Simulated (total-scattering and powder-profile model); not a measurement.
# MnNiBi₂O₆ on a powder diffractometer, simulated

MnNiBi₂O₆ in the monoclinic space group C2, with a = 9.614 Å, b = 5.509 Å, c = 9.670 Å and β = 108.1° (computed by DFT). The scan is simulated, not measured: kinematic lines for neutrons of 1.5402 Å (nuclear scattering alone), an instrument's peak width, a background and counting noise.

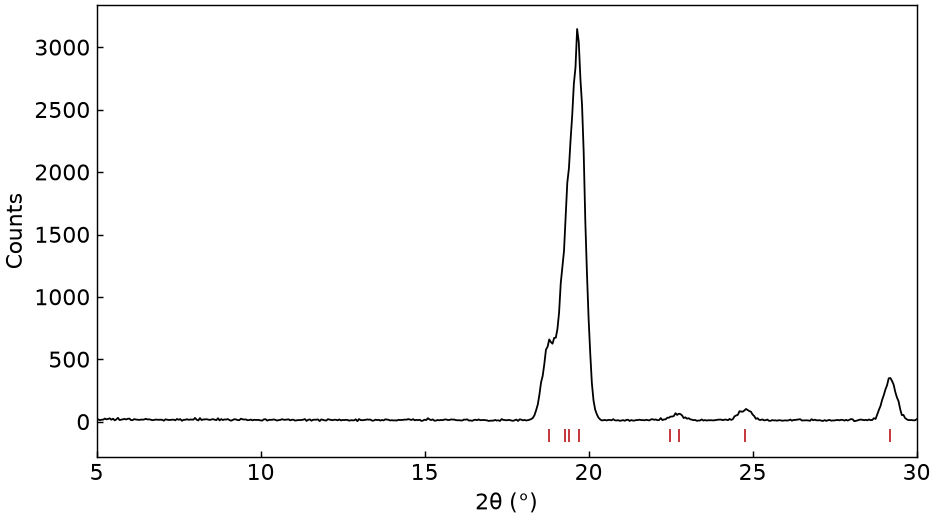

The ticks mark the lines that reach 0.4 % of the strongest. Of the six that reach 3 % of the strongest, three form maxima of their own and three merge with neighbours. The highest peak, at 19.67°, is (111̄) with d = 4.501 Å.

Measured cost of this study's runs, whether or not they are used above (pymatgen, X-ray powder pattern, MnNiBi2O6): 3 runs, 1.2 s each, on 1 thread of Arm Neoverse V2, shared host.
